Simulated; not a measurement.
# Molecular dynamics of CH5Al

CH5Al, computed with RKS BLYP/def2-SVP.

The geometry comes from this level: PBE-D4/def2-TZVP. Figures and captions count atoms from 1; the log counts them from 0 in places.

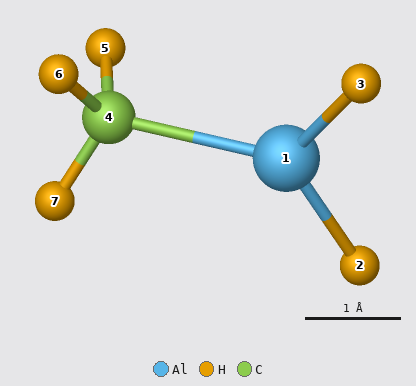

The input geometry (ball-and-stick view, seen at a tilt; atoms are numbered from 1 in the order of the input). Sticks mark near contacts. Bond lengths as drawn: Al–C 1.96 Å, Al–H 1.60 Å and C–H 1.10 Å.

The input:
```yaml
crystal:
  periodic: [false, false, false]
  atoms:
    - {symbol: Al, position_ang: [0.526164, 0.921304, 0.007284]}
    - {symbol: H, position_ang: [2.126087, 0.934820, 0.026669]}
    - {symbol: H, position_ang: [-0.256032, 2.315890, -0.050424]}
    - {symbol: C, position_ang: [-0.451611, -0.777874, 0.020486]}
    - {symbol: H, position_ang: [-0.538433, -1.159708, -1.012159]}
    - {symbol: H, position_ang: [-1.474966, -0.677759, 0.410128]}
    - {symbol: H, position_ang: [0.068801, -1.556662, 0.598006]}
basis:
  gaussian: {orbitals: def2-SVP}
hamiltonian: {xc: {name: BLYP}}
md: {timestep: 2 fs, n_steps: 15, ensemble: nvt_nose_hoover, temperature: 300, initial_velocities: maxwell_boltzmann, seed: 221}
scf: {omitted_lower_state_checks: [starts]}
```

Run on 4 threads of Arm Neoverse V2, 23 GiB of memory available, shared host.

Launch command:
```bash
dft run in.yaml --threads 4 --pin off --events-out ev --progress --plain --max-ram 3916MiB
```

What the program printed:
```
Functional definition: BLYP
  name "BLYP"
  cite "Becke, Phys. Rev. A 38, 3098 (1988) doi:10.1103/PhysRevA.38.3098"
  cite "Lee, Yang & Parr, Phys. Rev. B 37, 785 (1988) doi:10.1103/PhysRevB.37.785"
  parameter beta = 0.0042
  parameter a = 0.04918
  parameter b = 0.132
  parameter c = 0.2533
  parameter d = 0.349
  exchange = b88_x(beta = beta)
  correlation = lyp_c(a = a, b = b, c = c, d = d)
these checks for a lower state are left out or cut short: starts
641 factors; their error is unknown
mean field evaluation 1: about -7702.3727 eV, gradient 5.8e1 eV
mean field evaluation 2: about -7687.1974 eV, gradient 8.4e1 eV
mean field evaluation 4: about -7711.1549 eV, gradient 2.3e0 eV
mean field evaluation 8: about -7711.1807 eV, gradient 1.0e-2 eV
mean field evaluation 16: about -7711.1533 eV, gradient 2.4e-5 eV
mean field -7711.15331279 eV, -283.3796574377 hartree, gradient 2.4e-5 eV, S^2 0.000000; 0 other end points of the search recorded, 0 dependent functions left out
the calculation of the forces begins
reference -7711.15361311 eV, -283.3796684742 hartree; 12, 12 occupied and 45, 45 virtual orbitals, 641 factors
md step     0: t =     0.00 fs  T =   300.0 K  F+E_penalty+E_count = -7711.15331279 eV  E_kin = 0.193890 eV  conserved = -7710.95942279 eV  (22 SCF iters)
these checks for a lower state are left out or cut short: starts, cluster_reference, orbital_swaps, neighbouring_geometries, increment
641 factors; their error is unknown
mean field -7711.10042030 eV, -283.3777136743 hartree, gradient 1.7e-5 eV, S^2 0.000000; 0 other end points of the search recorded, 0 dependent functions left out
[... from here on the field's lines of each further geometry are left out, up to the last ...]
md step     1: t =     2.00 fs  T =   237.5 K  F+E_penalty+E_count = -7711.10042030 eV  E_kin = 0.153485 eV  conserved = -7710.94693842 eV  (24 SCF iters)
md step     2: t =     4.00 fs  T =   180.3 K  F+E_penalty+E_count = -7711.06890485 eV  E_kin = 0.116555 eV  conserved = -7710.95237683 eV  (24 SCF iters)
md step     3: t =     6.00 fs  T =   120.1 K  F+E_penalty+E_count = -7711.02652323 eV  E_kin = 0.077642 eV  conserved = -7710.94895583 eV  (25 SCF iters)
md step     4: t =     8.00 fs  T =    96.9 K  F+E_penalty+E_count = -7711.00884965 eV  E_kin = 0.062623 eV  conserved = -7710.94636829 eV  (25 SCF iters)
md step     5: t =    10.00 fs  T =   132.2 K  F+E_penalty+E_count = -7711.04133462 eV  E_kin = 0.085461 eV  conserved = -7710.95612822 eV  (24 SCF iters)
md step     6: t =    12.00 fs  T =   104.8 K  F+E_penalty+E_count = -7711.01407967 eV  E_kin = 0.067743 eV  conserved = -7710.94674060 eV  (24 SCF iters)
md step     7: t =    14.00 fs  T =   116.4 K  F+E_penalty+E_count = -7711.02706808 eV  E_kin = 0.075246 eV  conserved = -7710.95240412 eV  (24 SCF iters)
md step     8: t =    16.00 fs  T =   127.0 K  F+E_penalty+E_count = -7711.03408861 eV  E_kin = 0.082107 eV  conserved = -7710.95279814 eV  (24 SCF iters)
md step     9: t =    18.00 fs  T =   108.5 K  F+E_penalty+E_count = -7711.01507475 eV  E_kin = 0.070132 eV  conserved = -7710.94602194 eV  (25 SCF iters)
md step    10: t =    20.00 fs  T =   156.3 K  F+E_penalty+E_count = -7711.05379849 eV  E_kin = 0.101001 eV  conserved = -7710.95421837 eV  (25 SCF iters)
md step    11: t =    22.00 fs  T =   162.1 K  F+E_penalty+E_count = -7711.05218358 eV  E_kin = 0.104745 eV  conserved = -7710.94930967 eV  (24 SCF iters)
md step    12: t =    24.00 fs  T =   189.3 K  F+E_penalty+E_count = -7711.07158173 eV  E_kin = 0.122336 eV  conserved = -7710.95165735 eV  (24 SCF iters)
md step    13: t =    26.00 fs  T =   208.9 K  F+E_penalty+E_count = -7711.08797744 eV  E_kin = 0.135016 eV  conserved = -7710.95602702 eV  (24 SCF iters)
md step    14: t =    28.00 fs  T =   141.3 K  F+E_penalty+E_count = -7711.03366001 eV  E_kin = 0.091306 eV  conserved = -7710.94602589 eV  (24 SCF iters)
the calculation of the forces begins
reference -7711.03639658 eV, -283.3753608463 hartree; 12, 12 occupied and 45, 45 virtual orbitals, 641 factors
these checks for a lower state are left out or cut short: starts
641 factors; their error is unknown
mean field -7711.03609375 eV, -283.3753497174 hartree, gradient 1.6e-5 eV, S^2 0.000000; 0 other end points of the search recorded, 0 dependent functions left out
the calculation of the forces begins
reference -7711.03639658 eV, -283.3753608463 hartree; 12, 12 occupied and 45, 45 virtual orbitals, 641 factors
md step    15: t =    30.00 fs  T =   138.6 K  F+E_penalty+E_count = -7711.03609375 eV  E_kin = 0.089604 eV  conserved = -7710.95068597 eV  (10 SCF iters)
```

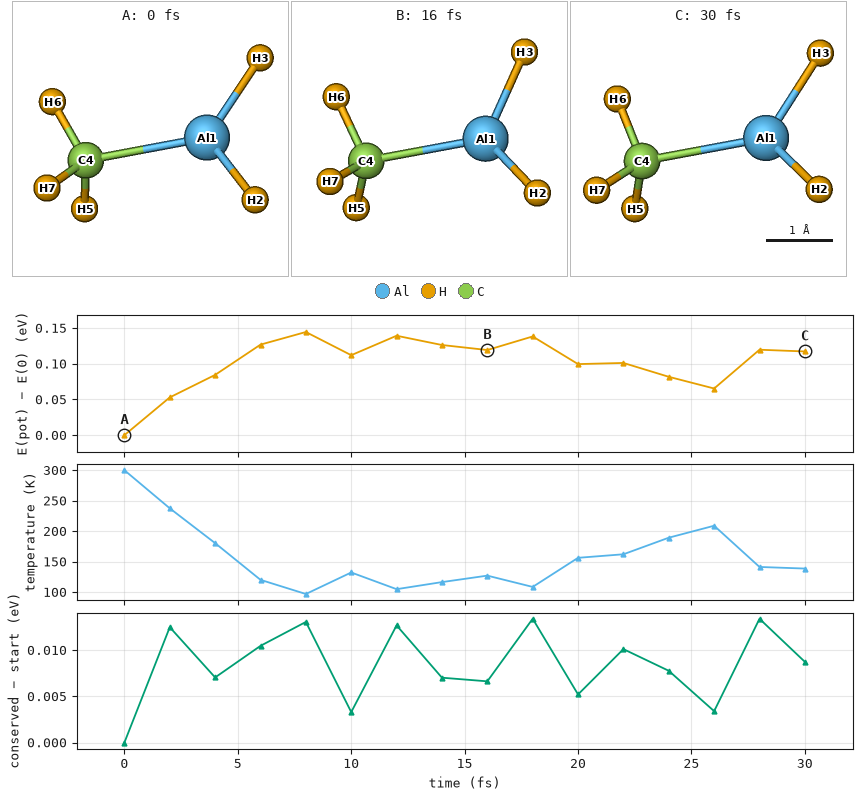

Frames of the molecular dynamics (ball-and-stick, seen at a tilt) above the curves, on which the letters mark them. The trajectory kept here has 16 frames over 30 fs. The temperature starts at 300 K, ranges from 97 to 300 K and averages 154 K over the second half. The potential energy ends 0.117 eV above its first value. The conserved quantity stays within 0.013 eV. After an unweighted best fit of the last frame on the first, the root-mean-square displacement is 0.11 Å.

```
Total energy: -7711.03639658 eV, -283.3753608463 hartree
Atom 0 at     0.534640     0.930337    -0.000486 Å, force    -0.457829     0.140302     0.246648 eV/Å
Atom 1 at     2.087440     1.095849     0.117311 Å, force     0.490194    -0.156553    -0.062643 eV/Å
Atom 2 at    -0.229452     2.378303     0.043578 Å, force    -0.029991    -0.488376    -0.121989 eV/Å
Atom 3 at    -0.455430    -0.808187     0.027060 Å, force     0.239234    -0.158038    -1.319268 eV/Å
Atom 4 at    -0.626027    -1.254970    -1.011223 Å, force     0.135831     0.590467     0.528285 eV/Å
Atom 5 at    -1.460832    -0.565139     0.389154 Å, force    -0.460815    -0.164583     0.339194 eV/Å
Atom 6 at    -0.027063    -1.678033     0.563049 Å, force     0.083376     0.236781     0.389772 eV/Å
Dipole moment:    -0.095095    -0.195128    -0.059834 e Å
Checks for a lower state left out: starts
```

Trajectory as extended XYZ (Å, eV, eV/Å), 16 frames, from step=0 to step=15:
```
7
Properties=species:S:1:pos:R:3:forces:R:3 step=0 time_fs=0.0 energy=-7711.15331 temperature=300.0
Al    0.5262    0.9213    0.0073    0.0869   0.1493   0.0105
H     2.1261    0.9348    0.0267    0.0011   0.0077  -0.0049
H    -0.2560    2.3159   -0.0504    0.0067   0.0054  -0.0048
C    -0.4516   -0.7779    0.0205    0.0979   0.1727   0.0169
H    -0.5384   -1.1597   -1.0122   -0.0307  -0.1173  -0.2842
H    -1.4750   -0.6778    0.4101   -0.3066   0.0164   0.1074
H     0.0688   -1.5567    0.5980    0.1448  -0.2342   0.1591
7
Properties=species:S:1:pos:R:3:forces:R:3 step=1 time_fs=2.0 energy=-7711.10042 temperature=237.5
Al    0.5265    0.9182    0.0078    0.4622   0.0525  -0.0503
H     2.1491    0.9417    0.0360   -0.2816   0.0237  -0.0005
H    -0.2973    2.2633   -0.0437   -0.0568   0.2965   0.0015
C    -0.4493   -0.7641    0.0147   -0.4559  -0.0409   1.2291
H    -0.5489   -1.2067   -0.9601   -0.1662  -0.3090  -1.3466
H    -1.4983   -0.6642    0.4188    0.5386  -0.0683  -0.1125
H     0.0849   -1.5586    0.5765   -0.0403   0.0454   0.2793
7
Properties=species:S:1:pos:R:3:forces:R:3 step=2 time_fs=4.0 energy=-7711.06891 temperature=180.3
Al    0.5274    0.9151    0.0082    0.6385   0.0986  -0.1192
H     2.1613    0.9494    0.0452   -0.4248   0.0336  -0.0004
H    -0.3408    2.2221   -0.0369   -0.0564   0.4454   0.0116
C    -0.4484   -0.7504    0.0129   -0.5433  -1.0940   0.4401
H    -0.5658   -1.2654   -0.9595   -0.0767   0.2782  -0.4819
H    -1.5010   -0.6533    0.4232    0.6901  -0.0838  -0.1222
H     0.0995   -1.5587    0.5658   -0.2274   0.3221   0.2721
7
Properties=species:S:1:pos:R:3:forces:R:3 step=3 time_fs=6.0 energy=-7711.02652 temperature=120.1
Al    0.5293    0.9122    0.0085    0.5019   0.3091  -0.1804
H     2.1572    0.9585    0.0545   -0.3809   0.0431  -0.0012
H    -0.3865    2.1979   -0.0297    0.0607   0.3931   0.0232
C    -0.4493   -0.7402    0.0124   -0.1060  -2.0110  -0.7773
H    -0.5855   -1.3136   -0.9774    0.0933   0.9348   0.5469
H    -1.4773   -0.6456    0.4229    0.0798  -0.0125   0.1142
H     0.1053   -1.5465    0.5654   -0.2489   0.3435   0.2747
7
Properties=species:S:1:pos:R:3:forces:R:3 step=4 time_fs=8.0 energy=-7711.00885 temperature=96.9
Al    0.5319    0.9098    0.0085    0.0727   0.5678  -0.2129
H     2.1386    0.9692    0.0637   -0.1561   0.0561   0.0019
H    -0.4299    2.1888   -0.0216    0.2554   0.2168   0.0303
C    -0.4505   -0.7365    0.0095    0.3791  -2.0180  -1.1997
H    -0.6018   -1.3259   -0.9744    0.1576   0.9895   0.6589
H    -1.4506   -0.6384    0.4270   -0.6292   0.0989   0.3701
H     0.1017   -1.5212    0.5756   -0.0794   0.0888   0.3514
7
Properties=species:S:1:pos:R:3:forces:R:3 step=5 time_fs=10.0 energy=-7711.04133 temperature=132.2
Al    0.5347    0.9081    0.0082   -0.4794   0.7523  -0.2087
H     2.1139    0.9820    0.0730    0.1715   0.0714   0.0110
H    -0.4635    2.1880   -0.0123    0.4344   0.0424   0.0282
C    -0.4506   -0.7393    0.0027    0.1146  -1.1571  -0.2006
H    -0.6120   -1.3004   -0.9461    0.0508   0.3476  -0.2081
H    -1.4479   -0.6274    0.4452   -0.3852   0.1306   0.2148
H     0.0949   -1.4924    0.5992    0.0932  -0.1873   0.3635
7
Properties=species:S:1:pos:R:3:forces:R:3 step=6 time_fs=12.0 energy=-7711.01408 temperature=104.8
Al    0.5367    0.9075    0.0076   -0.8863   0.8124  -0.1788
H     2.0959    0.9976    0.0827    0.4307   0.0784   0.0190
H    -0.4805    2.1888   -0.0020    0.5241  -0.0483   0.0170
C    -0.4502   -0.7458   -0.0047   -0.2990  -0.1557   1.6448
H    -0.6202   -1.2616   -0.9258   -0.1496  -0.5417  -1.3717
H    -1.4600   -0.6113    0.4717    0.3397   0.0639  -0.2061
H     0.0918   -1.4708    0.6368    0.0404  -0.2090   0.0759
7
Properties=species:S:1:pos:R:3:forces:R:3 step=7 time_fs=14.0 energy=-7711.02707 temperature=116.4
Al    0.5374    0.9081    0.0068   -0.9130   0.7527  -0.1384
H     2.0943    1.0162    0.0931    0.4448   0.0616   0.0118
H    -0.4774    2.1877    0.0091    0.4927  -0.0286  -0.0008
C    -0.4508   -0.7528   -0.0069   -0.4287  -0.2410   1.5994
H    -0.6342   -1.2434   -0.9580   -0.0256  -0.4059  -0.6733
H    -1.4591   -0.5928    0.4904    0.5481  -0.0012  -0.4332
H     0.0902   -1.4572    0.6773   -0.1182  -0.1376  -0.3655
7
Properties=species:S:1:pos:R:3:forces:R:3 step=8 time_fs=16.0 energy=-7711.03409 temperature=127.0
Al    0.5369    0.9098    0.0057   -0.5580   0.5710  -0.0923
H     2.1097    1.0372    0.1041    0.2061   0.0165  -0.0141
H    -0.4554    2.1856    0.0201    0.3466   0.0926  -0.0192
C    -0.4528   -0.7605   -0.0039   -0.1665  -0.6366   0.1770
H    -0.6492   -1.2408   -1.0161    0.2560   0.1568   0.8446
H    -1.4371   -0.5743    0.4924    0.0614   0.0134  -0.3075
H     0.0840   -1.4489    0.7039   -0.1457  -0.2138  -0.5885
7
Properties=species:S:1:pos:R:3:forces:R:3 step=9 time_fs=18.0 energy=-7711.01508 temperature=108.5
Al    0.5356    0.9122    0.0045   -0.0433   0.3008  -0.0346
H     2.1330    1.0589    0.1145   -0.1171  -0.0447  -0.0478
H    -0.4202    2.1869    0.0304    0.1339   0.2681  -0.0343
C    -0.4553   -0.7704   -0.0003    0.3560  -0.4545  -0.7329
H    -0.6544   -1.2321   -1.0418    0.3285   0.2708   1.3303
H    -1.4128   -0.5553    0.4827   -0.6406   0.0856  -0.0030
H     0.0723   -1.4487    0.7080   -0.0173  -0.4261  -0.4778
7
Properties=species:S:1:pos:R:3:forces:R:3 step=10 time_fs=20.0 energy=-7711.05380 temperature=156.3
Al    0.5341    0.9152    0.0033    0.3736   0.0479   0.0370
H     2.1520    1.0789    0.1230   -0.3526  -0.1044  -0.0757
H    -0.3797    2.1986    0.0394   -0.0576   0.3955  -0.0476
C    -0.4567   -0.7817    0.0009    0.3815   0.3335  -0.2430
H    -0.6470   -1.2131   -1.0167    0.1429  -0.1025   0.5055
H    -1.4130   -0.5330    0.4729   -0.5907   0.0023   0.0310
H     0.0599   -1.4648    0.6937    0.1028  -0.5724  -0.2073
7
Properties=species:S:1:pos:R:3:forces:R:3 step=11 time_fs=22.0 energy=-7711.05218 temperature=162.1
Al    0.5333    0.9182    0.0021    0.5330  -0.0679   0.1092
H     2.1574    1.0950    0.1287   -0.4193  -0.1504  -0.0911
H    -0.3414    2.2255    0.0466   -0.1456   0.3596  -0.0631
C    -0.4568   -0.7920    0.0013    0.1026   1.2601   1.4326
H    -0.6342   -1.1980   -0.9721   -0.2007  -0.7143  -1.1495
H    -1.4358   -0.5105    0.4642    0.1002  -0.2764  -0.1725
H     0.0514   -1.5029    0.6715    0.0297  -0.4107  -0.0656
7
Properties=species:S:1:pos:R:3:forces:R:3 step=12 time_fs=24.0 energy=-7711.07158 temperature=189.3
Al    0.5332    0.9211    0.0011    0.4208  -0.0129   0.1631
H     2.1468    1.1053    0.1310   -0.3044  -0.1762  -0.0946
H    -0.3085    2.2662    0.0514   -0.1250   0.1407  -0.0839
C    -0.4567   -0.7982    0.0064   -0.0728   1.0613   1.3551
H    -0.6290   -1.2102   -0.9715   -0.2116  -0.5187  -1.0525
H    -1.4549   -0.4985    0.4489    0.4625  -0.4832  -0.2115
H     0.0440   -1.5569    0.6468   -0.1696  -0.0109  -0.0757
7
Properties=species:S:1:pos:R:3:forces:R:3 step=13 time_fs=26.0 energy=-7711.08798 temperature=208.9
Al    0.5336    0.9239    0.0003    0.1218   0.1149   0.1908
H     2.1245    1.1089    0.1296   -0.0392  -0.1798  -0.0870
H    -0.2804    2.3124    0.0530   -0.0621  -0.1543  -0.1047
C    -0.4567   -0.8011    0.0158    0.0289   0.0344  -0.4262
H    -0.6319   -1.2423   -1.0112    0.0573   0.3094   0.4857
H    -1.4562   -0.5051    0.4254    0.1793  -0.4667  -0.0007
H     0.0301   -1.6114    0.6190   -0.2860   0.3421  -0.0580
7
Properties=species:S:1:pos:R:3:forces:R:3 step=14 time_fs=28.0 energy=-7711.03366 temperature=141.3
Al    0.5343    0.9270   -0.0003   -0.2317   0.1858   0.2096
H     2.1006    1.1056    0.1248    0.2817  -0.1676  -0.0722
H    -0.2545    2.3528    0.0505   -0.0213  -0.3907  -0.1181
C    -0.4567   -0.8038    0.0239    0.3813  -0.5024  -1.5193
H    -0.6326   -1.2626   -1.0324    0.1891   0.7315   1.1061
H    -1.4507   -0.5296    0.4018   -0.4081  -0.2877   0.2850
H     0.0052   -1.6529    0.5890   -0.1909   0.4310   0.1089
7
Properties=species:S:1:pos:R:3:forces:R:3 step=15 time_fs=30.0 energy=-7711.03609 temperature=138.6
Al    0.5346    0.9303   -0.0005   -0.4578   0.1403   0.2466
H     2.0874    1.0958    0.1173    0.4902  -0.1566  -0.0626
H    -0.2295    2.3783    0.0436   -0.0300  -0.4884  -0.1220
C    -0.4554   -0.8082    0.0271    0.2392  -0.1580  -1.3193
H    -0.6260   -1.2550   -1.0112    0.1358   0.5905   0.5283
H    -1.4608   -0.5651    0.3892   -0.4608  -0.1646   0.3392
H    -0.0271   -1.6780    0.5630    0.0834   0.2368   0.3898
```

Key numbers:

```csv
quantity,value
outcome,finished
mean temperature over the second half,154 K
trajectory,"15 steps, 30 fs"
ensemble,nvt_nose_hoover
temperature in the input,300 K
time step,2 fs
potential energy (last step),−7711.0364 eV
SCF solution under orbital rotations (last step),stable
largest force (length of the vector) (last step),1.350 eV/Å
dipole moment (last step),1.08 D
wall time,4.7 s (CPU time 16 s)
peak memory,0.12 GiB
```

Notes:

So short a trajectory is not equilibrated. The temperature stays far from the 300 K of the thermostat over the second half: the run isn't equilibrated.
